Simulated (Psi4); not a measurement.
# HF/def2-SVP run of C4H6 (cyclobutene)

What is the vertical singlet–triplet gap of C4H6 (cyclobutene) at HF/def2-SVP? 

Program for the calculation: Psi4 1.11.

1 further run of the same task is left out (set aside as unsound or not needed).

**The experiment to reproduce.**

NIST CCCBDB quotes, for the gas: dipole moment 0.13 D.

The runs below are set against these values where they give the same quantity.

### 1 Starting point

C4H6: 10 atoms, total charge 0, spin state singlet. SMILES: `C1=CCC1`. Geometry: relaxed at PBE0-D4/def2-TZVP.

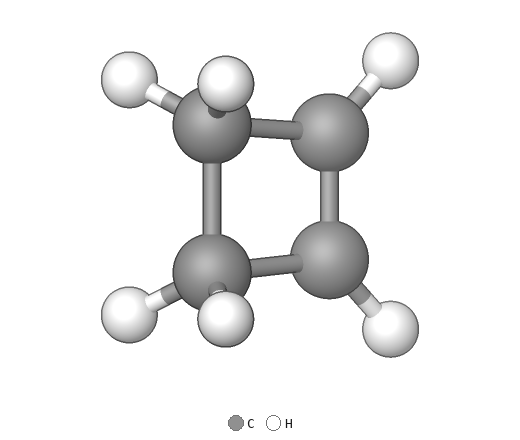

The structure, seen from a chosen angle (carbon grey, hydrogen white).

### 2 The energy at HF/def2-SVP

c4h6.py reads:

```python
import psi4

psi4.set_memory('1600 MB')
psi4.set_num_threads(1)
psi4.set_output_file('run.log', False)

mol = psi4.geometry("""
0 1
C     -0.62360962     1.90956825    -0.73019017
C     -2.06925011     0.23016864     0.47167564
C      0.02966870    -1.67089584     0.78442531
C      1.71832797     0.29101782    -0.61964120
H     -0.97585457     3.76962567    -1.51348165
H     -4.03928959     0.21070446     1.03368019
H     -0.22449946    -3.46462388    -0.20919268
H      0.59998804    -2.07095086     2.72989836
H      3.28302120     1.04615238     0.49888770
H      2.45853369    -0.34770961    -2.44020334
units bohr
symmetry c1
no_reorient
no_com
""")

psi4.set_options(dict(puream=True, e_convergence=1e-09, d_convergence=1e-08, scf_type='pk'))

result, w = psi4.energy('hf/def2-SVP', molecule=mol, return_wfn=True)
psi4.oeprop(w, 'QUADRUPOLE', 'DIPOLE', 'WIBERG_LOWDIN_INDICES', title='HF')
print(f'total energy {result:.8f} hartree = {result * 27.211386:.5f} eV')
for k, v in sorted(psi4.core.scalar_variables().items()):
    print(f'{k:45s} {v:18.10f}')
```

Launch:

```bash
$ python c4h6.py
```

run.log:

```text
[...]
  Running in c1 symmetry.
[...]
  Nuclear repulsion =  113.694935762293468
[...]
  Multiplicity = 1
[...]
  Nalpha       = 15
  Nbeta        = 15
[...]
    Number of basis functions: 86
[...]
   @RHF iter   1:  -154.69043445712785   -2.40681e-01   4.37576e-03 DIIS/ADIIS
[...]
   @RHF iter  10:  -154.78749461300856   -2.44427e-12   3.98301e-09 DIIS
[...]
    Orbital Energies [Eh]
    ---------------------
    Doubly Occupied:
       1A    -11.228855     2A    -11.227900     3A    -11.227708
       4A    -11.227000     5A     -1.143933     6A     -0.889435
       7A     -0.869304     8A     -0.699390     9A     -0.677420
      10A     -0.625989    11A     -0.538516    12A     -0.506428
      13A     -0.468011    14A     -0.459544    15A     -0.352412
[...]
  @RHF Final Energy:  -154.78749461300856
   => Energetics <=
    Nuclear Repulsion Energy =            113.6949357622934684
    One-Electron Energy =                -432.6811690751487163
    Two-Electron Energy =                 164.1987386998466718
    Total Energy =                       -154.7874946130085618
[...]
 Multipole Moments:
 ------------------------------------------------------------------------------------
     Multipole            Electronic (a.u.)      Nuclear  (a.u.)        Total (a.u.)
 ------------------------------------------------------------------------------------
 L = 1.  Multiply by 2.5417464519 to convert [e a0] to [Debye]
 Dipole X            :          4.5924845           -4.5672790            0.0252055
 Dipole Y            :         -3.7223365            3.7023514           -0.0199852
 Dipole Z            :          0.4652131           -0.4627939            0.0024191
 Magnitude           :                                                    0.0322580
 L = 2.  Multiply by 1.3450342976 to convert [e a0^2] to [Debye ang]
 Quadrupole XX       :        -98.7586263           80.2464516          -18.5121747
 Quadrupole XY       :          9.7886559           -9.7144228            0.0742330
[...]
```

The script printed:

```text
total energy -154.78749461 hartree = -4211.98226 eV
CURRENT ENERGY                                   -154.7874946130
CURRENT REFERENCE ENERGY                         -154.7874946130
DD SOLVATION ENERGY                                 0.0000000000
HF KINETIC ENERGY                                 154.0339420632
HF POTENTIAL ENERGY                              -308.8214366763
HF TOTAL ENERGY                                  -154.7874946130
HF VIRIAL RATIO                                     2.0048921201
NUCLEAR REPULSION ENERGY                          113.6949357623
ONE-ELECTRON ENERGY                              -432.6811690751
PCM POLARIZATION ENERGY                             0.0000000000
PE ENERGY                                           0.0000000000
SCF ITERATION ENERGY                             -154.7874946130
SCF ITERATIONS                                     10.0000000000
SCF TOTAL ENERGY                                 -154.7874946130
TWO-ELECTRON ENERGY                               164.1987386998
```

Run time: 3 s. Hardware: 1 thread of Intel Xeon Platinum 8488C (Sapphire Rapids), shared host; peak memory 0.29 GiB.

### 3 The triplet at the same level

calc.dat reads:

```
memory 1600 mb

molecule molecule1 {
  0 3
  C     -0.330000     1.010500    -0.386400
  C     -1.095000     0.121800     0.249600
  C      0.015700    -0.884200     0.415100
  C      0.909300     0.154000    -0.327900
  H     -0.516400     1.994800    -0.800900
  H     -2.137500     0.111500     0.547000
  H     -0.118800    -1.833400    -0.110700
  H      0.317500    -1.095900     1.444600
  H      1.737300     0.553600     0.264000
  H      1.301000    -0.184000    -1.291300
  symmetry c1
  no_reorient
  no_com
}

set basis def2-SVP
set reference uhf
set puream true
set e_convergence 1e-09
set d_convergence 1e-08
set scf_type pk
set maxiter 200

E, wfn = energy("scf", return_wfn=True)
print_variables()
```

Launch:

```bash
$ psi4 -i calc.dat -o calc.out -n 1
```

calc.out:

```text
[...]
  Running in c1 symmetry.
[...]
  Nuclear repulsion =  113.694935757934658
[...]
  Multiplicity = 3
[...]
  Nalpha       = 16
  Nbeta        = 14
[...]
    Number of basis functions: 86
[...]
   @UHF iter   1:  -154.53433699055262   -8.45836e-02   4.49239e-03 DIIS/ADIIS
[...]
   @UHF iter  13:  -154.66221064666897   -1.09139e-11   6.20590e-09 DIIS
[...]
   @S^2 Observed:                2.023246291E+00
[...]
    Orbital Energies [Eh]
    ---------------------
    Alpha Occupied:
       1A    -11.225811     2A    -11.225379     3A    -11.217421
       4A    -11.216094     5A     -1.175948     6A     -0.912023
       7A     -0.883807     8A     -0.718089     9A     -0.683516
      10A     -0.655608    11A     -0.547552    12A     -0.521834
      13A     -0.477590    14A     -0.469110    15A     -0.462200
      16A     -0.225076
    Alpha Virtual:
      17A      0.192447    18A      0.225546    19A      0.228730
      20A      0.230773    21A      0.252448    22A      0.305070
      23A      0.327686    24A      0.348928    25A      0.476606
[...]
  @UHF Final Energy:  -154.66221064666897
   => Energetics <=
    Nuclear Repulsion Energy =            113.6949357579346582
    One-Electron Energy =                -432.5330104929234949
    Two-Electron Energy =                 164.1758640883198552
    Total Energy =                       -154.6622106466689672
  UHF NO Occupations:
  HONO-2 :   14  A 1.9953755
  HONO-1 :   15  A 1.0000000
[...]
 Multipole Moments:
 ------------------------------------------------------------------------------------
     Multipole            Electronic (a.u.)      Nuclear  (a.u.)        Total (a.u.)
 ------------------------------------------------------------------------------------
 L = 1.  Multiply by 2.5417464519 to convert [e a0] to [Debye]
 Dipole X            :          4.6309553           -4.5672791            0.0636762
 Dipole Y            :         -3.7528232            3.7023514           -0.0504718
 Dipole Z            :          0.4688743           -0.4627939            0.0060804
 Magnitude           :                                                    0.0814802
[...]
```

Wall time 3.3 s (1 thread of Intel Xeon Platinum 8488C (Sapphire Rapids), shared host); peak memory 0.29 GiB.

### 4 Results

Level: HF/def2-SVP.

```
                                        quantity          value
                           singlet: total energy  -154.78749 Eh
                          singlet: dipole moment         0.08 D
                            singlet: HOMO energy       -9.59 eV
                            singlet: LUMO energy        4.75 eV
                          singlet: HOMO–LUMO gap       14.34 eV
                           triplet: total energy  -154.66221 Eh
                          triplet: dipole moment         0.21 D
     triplet: HOMO energy (highest over α and β)       -6.12 eV
      triplet: LUMO energy (lowest over α and β)        1.54 eV
                                   triplet: ⟨S²⟩          2.023
vertical energy of the triplet above the singlet       3.409 eV
```

What this shows: At this shape the triplet lies 3.41 eV (79 kcal/mol) above the singlet. At HF/def2-SVP: The measured dipole moment is 0.13 D (NIST CCCBDB); the computed value is 0.05 D (37 %) too low.
